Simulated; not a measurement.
# Charge state +1 of Al_i (6-fold void) in SrAl2S4 (Cccm), part 2 of 2

Wanted: the geometry of Al_i (6-fold void) at charge +1 in SrAl2S4 (Cccm), and the states that it brings. We take a cell of 56 host atoms with 1 Al put in.

Plane-wave PAW DFT, PBEsol; relaxation and single points of a defect supercell at fixed charge in a uniform background.

So far: The starting structure; Relaxing the atoms, PBEsol.

## 3. Single point

Level of this step: plane-wave PAW DFT, PBEsol; single point of a charged defect supercell on the structure relaxed with PBEsol.

Defect states can disperse in a cell of this size, so the energy is taken again at a 2×2×2 shifted mesh, on the relaxed structure. This run also reports how far each state near the gap is spread.

The sampling is now a 2×2×2 shifted mesh.

qp1.point/input.yaml reads:

```yaml
crystal:
  checkpoint: "../qp1.relax.run"
  host: checkpoint
total_charge: 1
basis:
  ecutwfc: 420
  xc_grid: 2
hamiltonian:
  xc: pbesol
kpoints:
  mp_grid: { grid: [2, 2, 2], shift: [0.5, 0.5, 0.5] }
scf:
  occupations: { method: fermi_dirac, width: 0.01 }
  max_iter: 60
output:
  forces: true
  eigenvalues: true
  charged_corrections:
    epsilon: [5.15, 4.65, 4.64]
    static_epsilon: [9.32, 8.46, 7.92]
    defect_position: [0.356364, 0.370336, 0.129664]
  eigenstates: { localisation: true }
  populations: true
  band_densities: [{ bands: [v1, v1] }, { bands: [c1, c1] }]
  write_density: true
  write_potential: true
  volumetric_format: npy
  elf: true
checkpoint:
  read: "../qp1.relax.run"
  write: "../qp1.point.run"
  compress: false
  write_wavefunctions: false
  write_every: 100000
```

Command:

```console
$ dft run input.yaml --threads 4 --pin off --max-ram 7536MiB --backend cpu --events-out ev --progress --plain --runs-dir out
```

Numbers of over 12 decimals in the logs are rounded to 6 here.

What it wrote:

```text
[...]
crystal.checkpoint: the structure is that of <dir>, a `relax` run, at its step 6: its result, under pbesol at a charge of 1 e; 57 atoms read, 0 with a starting moment; crystal.structure_sha256 for this input is
[...]
Crystal: 57 atoms, lattice volume = 1277.713 Å³
Basis set: ecut = 420 eV, 24919 PW (Γ), exchange–correlation on 200×162×160 points (8 copies of the dense FFT grid, shifted against one another)
Bands: 218, of which v1, the nominal top of the filled ones, is band 161 counted from 1 (160 counted from 0)
Symmetry: 1 space group operations
[...]
k-points: 4 of 8 (time reversal used)
[...]
Stability of the state it starts from, as read at its close in the unpolarized treatment: not read negative (Ritz values of 1 − χ₀K, real part plus size of imaginary part, from 1.1 to 1.9, by its mixing steps under no symmetry)
[...]
iter 1 solved again at ethr=5.32e-7 eV; its pass at ethr=3.10e-3 eV (dr2=1.71e-3 eV) is discarded
[...]
SCF iter   6: F=-65259.283903 eV  HF=-65259.283903 eV  |F-HF|=2.09e-8  |Δ(HF+E_count)|=   1.55e-7  Δρ=7.47e-7  dr2=2.15e-8  ethr=3.11e-11  ⟨swp⟩=14.2  Hψ=7074  notcnv=0
SCF 1 converged in 6 iterations: F = -65259.283903 eV  dr2 = 2.15e-8
[...]
SCF converged after 6 iterations
Free energy (F): -65259.283903 eV
[...]
Internal energy: -65259.283903 eV  (E = F + TS)
E sigma→0 (E₀):  -65259.283903 eV
Fermi energy:    6.717763 eV
[...]
--- Forces (eV/Å), atoms counted from 1 ---
  atom   1  Sr     0.00016904    -0.00653740    -0.00755635
  atom   2  Sr     0.00283505    -0.00095864    -0.01095647
  [... 2 atoms left out ...]
  atom   5  Sr    -0.00100775     0.01379958     0.01102546
  [... 2 atoms left out ...]
  atom   8  Sr     0.00887530     0.01459328     0.00162300
  [... 16 atoms left out ...]
  atom  25  S      0.02530592     0.01612489     0.00385909
  [... 7 atoms left out ...]
  atom  33  S      0.02054837     0.00125787    -0.01221560
  [... 3 atoms left out ...]
  atom  37  S     -0.00120048     0.02574972    -0.00578642
  [... 11 atoms left out ...]
  atom  49  S      0.02510747    -0.00914029    -0.00243483
  [... 1 atom left out ...]
  atom  51  S      0.02879781    -0.00213744     0.00174383
  [... 1 atom left out ...]
  atom  53  S     -0.03459323    -0.00574959    -0.02145810
  atom  54  S     -0.03272612    -0.01870824    -0.02190434
  [... 2 atoms left out ...]
  atom  57  Al    -0.00356379     0.00432075     0.00684528
  max |Σ_I F_I| component: 1.74e-5 eV/Å
[...]
F Makov-Payne    = n/a  (the rows are of the electrons' constant alone; dft place-levels tells what screens the charge)
[...]
--- Band table (eV) ---
[...]
[... further k-points left out ...]
--- Löwdin populations: 57 sites ---
  site symbol       q [e]
     0     Sr      8.3205
     1     Sr      8.3163
  [... 2 atoms left out ...]
     4     Sr      8.3138
  [... 2 atoms left out ...]
     7     Sr      8.3130
  [... 16 atoms left out ...]
    24      S      6.5191
  [... 7 atoms left out ...]
    32      S      6.4575
  [... 3 atoms left out ...]
    36      S      6.4982
  [... 11 atoms left out ...]
    48      S      6.4492
  [... 1 atom left out ...]
    50      S      6.5122
  [... 1 atom left out ...]
    52      S      6.5278
    53      S      6.4833
  [... 2 atoms left out ...]
    56     Al      3.0228
  spilling = 0.012290 (of n_electrons = 322.000000)
--- Band densities, each state counted as filled ---
  window                                       electrons  max residual (eV)  cut levels
  bands: [v1, v1]                               2.000000             2.8e-9           0
  bands: [c1, c1]                               2.000000             4.8e-4           0
```

Wall time 88 s (4 threads of Arm Neoverse V1, shared host); peak memory 4.8 GiB; 5.6 min of CPU time.

Reading the cycles: dr2 is the Hartree energy of the density residual (eV), the measure of convergence; HF is the Harris–Foulkes estimate of the energy, which meets the free energy F at convergence.

Under PBEsol at a 2×2×2 shifted mesh the largest force component on this structure is 0.04 eV/Å.

From eigenstates.tsv, first k-point; energies on the run's zero. The participation number counts the atoms that a state is spread over, of 57; bands count from 0.

| spin | band | energy (eV) | occupation | participation | largest share on | share |
| --- | --- | --- | --- | --- | --- | --- |
| both | 155 | 4.327 | 2.00 | 32.4 | S55 | 0.05 |
| both | 156 | 4.371 | 2.00 | 33.9 | S44 | 0.05 |
| both | 157 | 4.405 | 2.00 | 26.5 | S39 | 0.07 |
| both | 158 | 4.454 | 2.00 | 22.7 | S53 | 0.07 |
| both | 159 | 4.487 | 2.00 | 21.5 | S27 | 0.07 |
| both | 160 | 5.487 | 2.00 | 5.7 | Al57 | 0.39 |
| both | 161 | 7.905 | 0.00 | 7.4 | Al57 | 0.32 |
| both | 162 | 8.489 | 0.00 | 23.2 | Al57 | 0.14 |
| both | 163 | 8.513 | 0.00 | 21.3 | Al57 | 0.16 |
| both | 164 | 8.624 | 0.00 | 42.4 | Sr1 | 0.05 |
| both | 165 | 8.745 | 0.00 | 49.3 | Al16 | 0.03 |

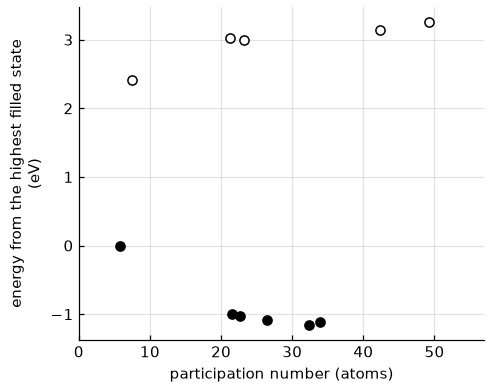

States next to the filling edge at the first k-point: energy against spread. Filled marks are occupied, open marks empty.

Under PBEsol at the first k-point of a 2×2×2 shifted mesh, the highest filled state is spread over 6 of 57 atoms, and the lowest empty one, 2.42 eV above it, is spread over 7 of 57 atoms.

Valence electrons by atom (Löwdin), nearest atoms first, with the excess over far atoms of the same element, which can also hold differences between inequivalent host sites (the log counts sites from 0):

| atom | distance from the centre (Å) | electrons | excess |
| --- | --- | --- | --- |
| Al57 | 0.20 | 3.023 | 0.573 |
| S33 | 2.86 | 6.457 | -0.102 |
| S49 | 2.87 | 6.449 | -0.110 |
| S37 | 2.96 | 6.498 | -0.061 |
| S54 | 3.02 | 6.483 | -0.076 |
| S51 | 3.15 | 6.512 | -0.047 |
| Sr5 | 3.21 | 8.314 | -0.005 |
| Sr8 | 3.24 | 8.313 | -0.005 |

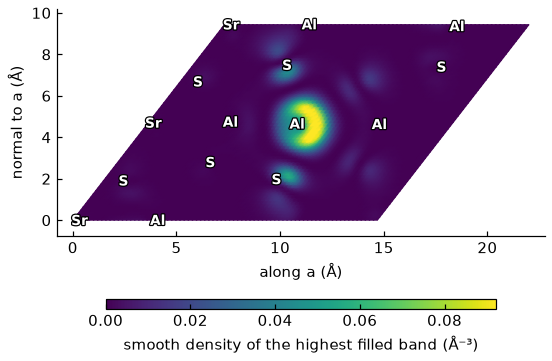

Smooth density of the highest filled band in the ac plane at fractional y = 0.370, through the centre, with atoms of Sr and Al and S within 0.45 Å of it.

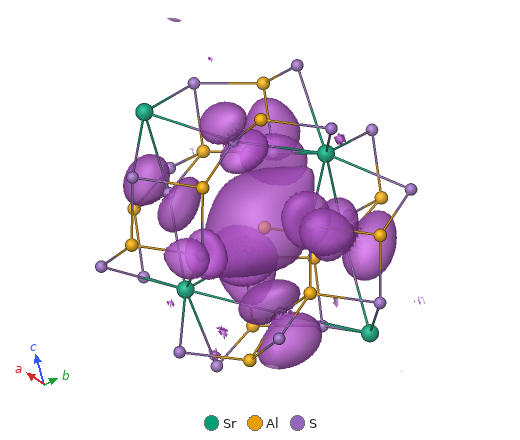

Surface of smooth density of the highest filled band = 0.0058 Å⁻³, which holds about 70 % of the integral of its size. Atoms within 5.5 Å of the centre are drawn.

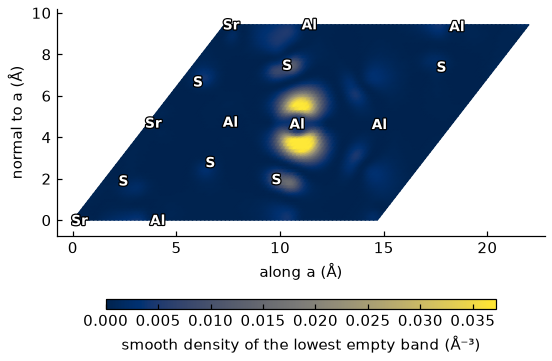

Smooth density of the lowest empty band in the ac plane at fractional y = 0.370, through the centre, with atoms of Sr and Al and S within 0.45 Å of it.

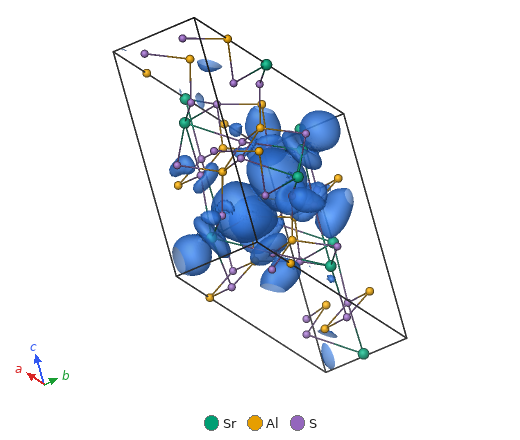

Surface of smooth density of the lowest empty band = 0.004 Å⁻³, which holds about 70 % of the integral of its size. Bonds to atoms that aren't drawn are left out.

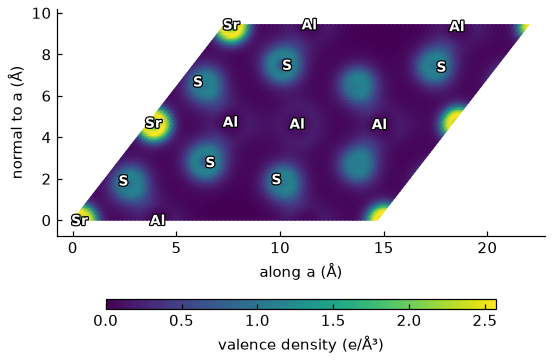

Valence density in the ac plane at fractional y = 0.370, through the centre, with atoms of Sr and Al and S within 0.45 Å of it. It is the smooth field of the valence electrons, not physical close to the nuclei.

From the caveats of place-levels on the PBEsol run of this state at a 2×2×2 shifted mesh, each cut to its opening words:

- charge +1: it parts from the run at its places by a charge that spreads by about 2.2 Å along one vector (1.6 Å or more is wide), by the spins about the atoms, where the [...]
- charge +1: its displacements don't fall off away from the defect: farther atoms stand 0.041 Å off the host's places

## 4. What came out

```yaml
charge: +1
total_moment: none, the run has no spin polarisation
energy_gained_in_the_first_finished_relaxation_of_this_state_as_set_up: 1.05 eV, from the start as set up
largest_displacement_from_the_places_given_at_the_start: 0.26 Å
neighbours_of_al57: S 2.71, S 2.77, S 2.88, S 3.00, Sr 3.25, Sr 3.25, Al 3.28, S 3.30, S 3.31 Å
highest_filled_state_at_the_first_k_point: spread over 6 of 57 atoms
lowest_empty_state_at_the_first_k_point: 2.42 eV above it, spread over 7 of 57 atoms
```

**Reading.** At charge +1 the cell relaxes by 1.05 eV from its start (a figure that depends in part on that start) in its first finished relaxation; after the last one (PBEsol) atoms stand up to 0.26 Å from the places given at the start; at the first k-point the highest filled state is spread over 6 of 57 atoms and the lowest empty one lies 2.42 eV above it. place-levels (PBEsol) holds charge +1 at 0 μB, and puts (+2/+1) at 0.76 eV and (+1/0) at 3.00 eV above the valence top, with a gap of 3.80 eV. The energy fell by 1.054 eV from the randomly displaced start; against the sites as typed, Sr8 ends farthest off, by 0.26 Å, once the mean shift is taken out. Against a neutral run at the same places, place-levels reads the difference in charge as wide (2.18 Å where it is widest against the cell, wide from 1.60 Å); the carrier so read can be that of either run. What this leaves open: PBEsol makes the gap too small and tends to spread out bound carriers.

[Logs are printed without paths, hosts, clocks, repeated set-up lines and the standing remarks that a program may print on its own settings, such as how far it seeks lower states.]

[Hosts, paths, dates, database ids (printed as entryN), source tags and the programs' standing remarks are cut or masked in the printed files.]

[A defect's name tells the site on which it was built; relaxed atoms can leave that site.]

[For some hosts the program warned that the k-mesh of the response run may be too coarse for force constants and the static dielectric constant; such warnings are not shown here.]
